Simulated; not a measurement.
Single-point calculation of Ca3PbO

Ca3PbO (Pm-3m, 5 atoms in the cell), computed with DFT, PBE, plane waves, PAW, no spin polarisation.

The structure derives from an entry of the Crystallography Open Database.

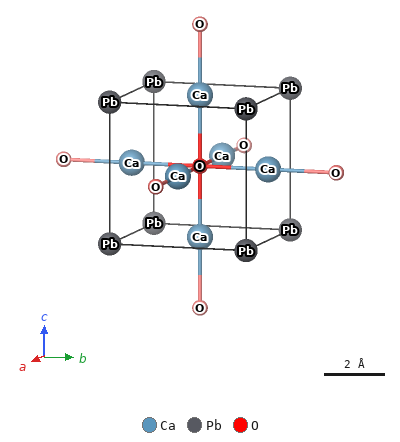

**Figure 1.** The structure as given in the input (ball-and-stick view of the cell of the calculation, seen slightly off an axis; neighbours outside the cell are drawn fainter).

Key numbers:

- outcome: converged
- space group (tolerance 0.01 Å): Pm-3m (221)
- electrons treated: 50
- free energy: −17925.3182 eV
- Fermi energy: 9.871 eV
- gap on the k-point mesh: none (metallic)
- pressure: 1.95 GPa
- largest force (length of the vector): under 0.001 eV/Å
- hardware: 1 thread of Intel Xeon (Granite Rapids), 16 GiB of memory available, shared host
- wall time: 0.68 s
- peak memory: 0.36 GiB

These settings are looser than, or depart from, a standard set-up, so the numbers are not reference values for this system. The k-point mesh is coarse (a preliminary or cheap run), so energies and forces are approximate. Warnings of the run: the cutoff is below the recommended one. Spin–orbit coupling is left out, which matters for Pb.

The input:
```yaml
crystal:
  lattice:
    - [4.847, 0.0, 0.0]
    - [0.0, 4.847, 0.0]
    - [0.0, 0.0, 4.847]
  atoms:
    - { symbol: Ca, position: [0.0, 0.5, 0.5] }
    - { symbol: Ca, position: [0.5, 0.0, 0.5] }
    - { symbol: Ca, position: [0.5, 0.5, 0.0] }
    - { symbol: Pb, position: [0.0, 0.0, 0.0] }
    - { symbol: O, position: [0.5, 0.5, 0.5] }
basis:
  ecutwfc: 240.0
kpoints:
  mp_grid: { grid: [4, 4, 4] }
hamiltonian:
  xc: pbe
scf:
  occupations: { method: gaussian, width: 0.1 }
output:
  forces: true
  stress: true
  eigenvalues: true
```

Run as:
```bash
dft run input.yaml --threads 1 --pin off --max-ram 2560MiB --backend cpu --events-out ev --progress --plain --runs-dir out
```

What the program printed:
```
Warning: basis.ecutwfc = 240 eV is below the records' recommended 420 eV, and the density's cutoff is lower with it unless basis.ecutrho_ratio is high enough to keep the records' density cutoff: compare with a run at a higher cutoff
Engine: dft, x86_64-unknown-linux-gnu
Pseudopotentials: kind: paw
Pseudopotential: Ca, paw, valence charge 10, recommended cutoff 420 eV (normal), Ca.paw
Pseudopotential: Pb, paw, valence charge 14, recommended cutoff 420 eV (normal), Pb.paw
Pseudopotential: O, paw, valence charge 6, recommended cutoff 420 eV (normal), O.paw
Functional definition: PBE
  parameter kappa = 0.804
  parameter beta = 0.06672455060314922
  exchange = pbe_x(kappa = kappa, mu = beta*pi^2/3)
  correlation = pbe_c(beta = beta)
Crystal: 5 atoms, lattice volume = 113.873 Å³
Basis set: ecut = 240 eV, 949 PW (Γ), exchange–correlation on 50×50×50 points (8 copies of the dense FFT grid, shifted against one another)
Bands: 30, of which v1, the nominal top of the filled ones, is band 25 counted from 1 (24 counted from 0)
Symmetry: 48 space group operations
Space group: Pm-3m (ITA 221), of the structure as read, at distance tolerance 4.8e-5 Å
k-points: 10 of 64
Non-local potential: Ca, projectors of the file, l = 0: 3, l = 1: 2, l = 2: 2
Non-local potential: Pb, projectors of the file, l = 0: 2, l = 1: 2, l = 2: 2, l = 3: 2
Non-local potential: O, projectors of the file, l = 0: 2, l = 1: 2, l = 2: 1
PAW form: soft (Blöchl's): semilocal exchange-correlation on the pseudo side does not see the compensation charge
PAW one-centre angular grid: Ca, 110 points (default); XC on 64 Gauss nodes
PAW one-centre angular grid: Pb, 590 points (default); XC on 64 Gauss nodes
PAW one-centre angular grid: O, 110 points (default); XC on 64 Gauss nodes
Initial density: superposition of atomic densities (neutral atoms: chi_scale 0, normalization atom), corrected by the library's trained network
Initial wavefunctions: pseudopotential atomic-orbital guess
Functional: x = pbe(κ = 0.804, μ = 0.2195149727645171), c = pbe(β = 0.06672455060314922)
SCF iter   1: F=—  HF=-17925.433297 eV  |F-HF|=—  |Δ(HF+E_count)|=         —  Δρ=3.24e-2  dr2=4.83e-1  ethr=1.77e-3  ⟨swp⟩=8.9  Hψ=1449  notcnv=0
preconditioner: auto → Kerker (q_TF=auto, 2.379 Å⁻¹)  [metal: Δε(μ)=0.083 eV  Ē_g=10.757 eV  σ=0.100 eV  W_gap=0.41  n_scr=26 (ndim 8)  ℏωp=17.0 eV  f_vac=0.000  D(μ)=0.73/eV (n_scr^D=0)]
SCF iter   2: F=—  HF=-17925.319432 eV  |F-HF|=—  |Δ(HF+E_count)|=   1.14e-1  Δρ=1.18e-2  dr2=5.99e-2  ethr=9.66e-4  ⟨swp⟩=2.1  Hψ=553  notcnv=0  defer=7
SCF iter   3: F=—  HF=-17925.316721 eV  |F-HF|=—  |Δ(HF+E_count)|=   2.71e-3  Δρ=5.79e-3  dr2=9.97e-3  ethr=1.20e-4  ⟨swp⟩=2.0  Hψ=322  notcnv=0  defer=7
SCF iter   4: F=—  HF=-17925.318058 eV  |F-HF|=—  |Δ(HF+E_count)|=   1.34e-3  Δρ=2.29e-3  dr2=1.87e-3  ethr=1.99e-5  ⟨swp⟩=2.0  Hψ=322  notcnv=0  defer=7
SCF iter   5: F=—  HF=-17925.318250 eV  |F-HF|=—  |Δ(HF+E_count)|=   1.92e-4  Δρ=4.85e-4  dr2=9.09e-5  ethr=3.74e-6  ⟨swp⟩=2.0  Hψ=382  notcnv=0  defer=7
SCF iter   6: F=—  HF=-17925.318154 eV  |F-HF|=—  |Δ(HF+E_count)|=   9.63e-5  Δρ=6.98e-5  dr2=3.25e-6  ethr=1.82e-7  ⟨swp⟩=2.0  Hψ=496  notcnv=0  defer=8
SCF iter   7: F=—  HF=-17925.318154 eV  |F-HF|=—  |Δ(HF+E_count)|=   5.40e-7  Δρ=1.09e-5  dr2=1.04e-7  ethr=6.50e-9  ⟨swp⟩=2.0  Hψ=414  notcnv=0  defer=8
SCF iter   8: F=-17925.318154 eV  HF=-17925.318154 eV  |F-HF|=1.83e-9  |Δ(HF+E_count)|=   1.80e-8  Δρ=2.86e-6  dr2=1.09e-8  ethr=2.00e-10  ⟨swp⟩=8.0  Hψ=1184  notcnv=0
SCF 1 converged in 8 iterations: F = -17925.318154 eV  dr2 = 1.09e-8
  greatest PAW one-centre occupation: 0.998 electrons in one spin orbital (limit 2), on the Ca atom at site 0 (counted from 0), in its partial waves of l = 1
SCF converged after 8 iterations
Free energy (F): -17925.318154 eV
Harris-Foulkes:  -17925.318154 eV  (|F-HF|=1.83e-9)
Internal energy: -17925.314453 eV  (E = F + TS)
E sigma→0 (E₀):  -17925.316303 eV
Entropy (-TS):   -0.003702 eV (-0.740 meV/atom)
Fermi energy:    9.871368 eV
--- Per-component energies (eV) ---
  E_band       = -425.106838
  E_kinetic    = 1323.735881
  E_local      = -3454.633423  (includes V_loc(G=0)·N_el)
  E_nonlocal   = 567.442917
  E_hartree    = 1225.064238
  E_xc         = -713.237791
  E_vxc        = -749.794564  (∫ρ·V_xc dr)
  E_paw        = -13134.108065  (= ΣΔE_a)
  E_vpaw       = -561.998495  (= ΣTr[D̂ρ^β])
  E_aug_tail   = 0.013194  (compensation charges beyond the density's cutoff)
  E_ewald      = -3739.591403
  E_smearing   = -0.003702  (= −TS)
  E_closure    = 0.000000  (closes the sum)
  Σ components = -17925.318154   (vs F -17925.318154, Δ=0.00e0)
--- Forces (eV/Å), atoms counted from 1 ---
  atom   1  Ca     0.00000000     0.00000000     0.00000000
  atom   2  Ca     0.00000000    -0.00000000    -0.00000000
  atom   3  Ca     0.00000000    -0.00000000     0.00000000
  atom   4  Pb    -0.00000000     0.00000000     0.00000000
  atom   5  O      0.00000000    -0.00000000    -0.00000000
  max |Σ_I F_I| component: 4.61e-29 eV/Å
--- Stress (GPa, compression-positive) ---
        1.952503       0.000000       0.000000
       -0.000000       1.952503       0.000000
        0.000000       0.000000       1.952503
  P = ⅓ Tr σ = 1.9525 GPa (19.525 kbar)
--- Band table (eV; the first three rows and the last of 10) ---
  k-point 0: bands = ["-31.8520", "-31.7637", "-31.7637", "-13.0041", "-13.0041", "-13.0041", "-12.7760", "-12.7760", "-12.7760", "-12.6571", "-12.6571", "-12.6571", "-9.5219", "-6.7034", "-6.7034", "-6.7034", "-6.6865", "-6.6865", "0.9202", "5.6616", "5.6616", "5.6616", "9.8017", "9.8017", "9.8818", "9.8818", "9.8818", "10.6032", "10.6032", "10.6032"]
  k-point 1: bands = ["-31.8366", "-31.7775", "-31.7669", "-13.0102", "-12.9783", "-12.9783", "-12.7947", "-12.7947", "-12.7857", "-12.7490", "-12.6726", "-12.6726", "-9.3448", "-6.7216", "-6.7012", "-6.7012", "-6.6855", "-6.6792", "1.1209", "5.2238", "5.6063", "5.6063", "7.5712", "9.2525", "9.2525", "10.2357", "10.7189", "10.7368", "11.6433", "11.6433"]
  k-point 2: bands = ["-31.8167", "-31.7951", "-31.7744", "-12.9982", "-12.9519", "-12.9519", "-12.8549", "-12.8168", "-12.8168", "-12.8046", "-12.6835", "-12.6835", "-9.1732", "-6.7200", "-6.7003", "-6.7003", "-6.6970", "-6.6927", "1.3547", "4.8357", "5.5208", "5.5208", "6.4759", "8.9169", "8.9169", "10.8850", "10.9741", "11.8864", "12.0052", "12.5963"]
  k-point 9: bands = ["-31.7950", "-31.7950", "-31.7950", "-13.5784", "-12.9764", "-12.9764", "-12.9764", "-12.6702", "-12.6702", "-12.6702", "-12.6290", "-12.6290", "-8.6325", "-6.7119", "-6.7119", "-6.7119", "-6.7007", "-6.7007", "1.6482", "4.4761", "4.4761", "4.4761", "8.1160", "8.1160", "8.1160", "10.8106", "10.8106", "10.8106", "12.3867", "12.3867"]
```
